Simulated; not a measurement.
# B₂O₃ seen along its three axes

B₂O₃ in the orthorhombic space group Cmc2₁; a = 7.768 Å, b = 4.577 Å and c = 4.098 Å. Cell and atoms were relaxed with LDA.

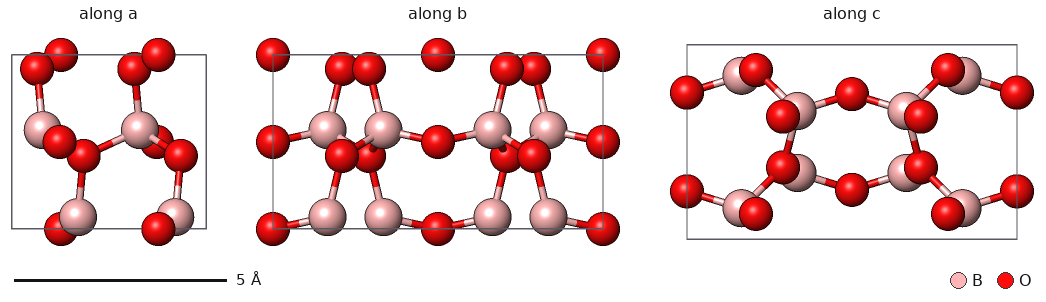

All three outlines are rectangles: b and c (4.58 by 4.10 Å) down a, a and c (7.77 by 4.10 Å) down b and a and b (7.77 by 4.58 Å) down c.

Atoms that lie behind one another merge in such a view: the 25 balls drawn show at 14 places down a, 25 places down b and 22 places down c.

Cost of the run (cell relaxation, LDA, B2O3, 10 atoms, k-mesh 6×6×6, cutoff 420 eV): 12 s of wall time on 8 threads of Arm Neoverse V2, shared host.
